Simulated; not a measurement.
# Band structure of WS₂

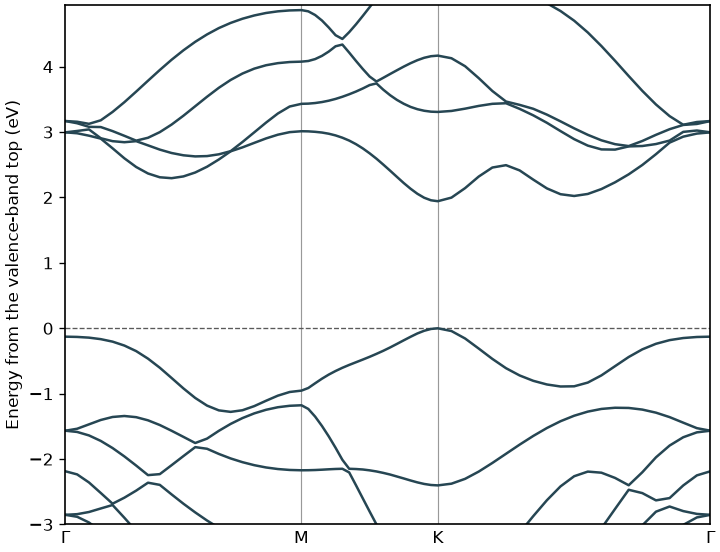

A single layer of WS₂ with a hexagonal cell, 3.1 Å from its lowest to its highest nuclei, a = 3.145 Å in the plane. The bands below were calculated with the PBEsol functional (a plane-wave cutoff of 300 eV and 10 × 10 × 1 k-points). Zero is the top of the valence band.

Both band edges lie at K on this path. The smallest gap on the path, 1.94 eV, is a vertical one to within 0.01 eV. Gaps from PBEsol tend to fall short of measured ones, often by a third or more. Spin–orbit coupling is left out.

```
point  highest filled (eV)  lowest empty (eV)  difference (eV)
    Γ                −0.13               3.00             3.12
    M                −0.95               3.01             3.97
    K                 0.00               1.94             1.94
```

Measured cost: 20 s on 4 threads of Arm Neoverse V1, shared host (SCF, optical response and bands, PBEsol, WS2, 3 atoms, k-mesh 10×10×1, cutoff 300 eV, dense mesh 21×21×1).
